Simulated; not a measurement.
# Relaxation around O on the F site in KCaF₃

O on the F site in KCaF₃, a crystal with space group Pnma: neutral, in a supercell of 40 atoms whose total spin moment was set to 1 μB. The atoms were relaxed with r²SCAN.

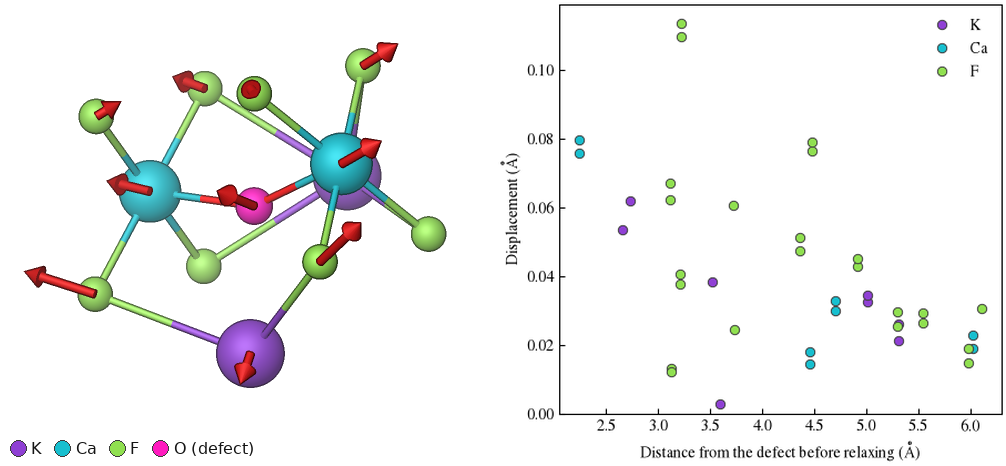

Left: the surroundings of the defect before relaxing, with arrows 13 times as long as the displacements. Right: how far each other atom moves.

The nearest neighbours of the O atom are two Ca. Their distance from it grows from 2.24 to 2.31 Å on average. The largest displacement of another atom is 0.11 Å; beyond 4.4 Å, half the shortest distance between a defect and its periodic image, no atom moves by more than 0.08 Å.

Measured cost: 1.7 min on 2 threads of AMD EPYC 9R45 (Zen 5), shared host (relaxation of atoms, r2SCAN, spin-polarised, K8Ca8OF23, 40 atoms, k-mesh 1×1×1, cutoff 500 eV).
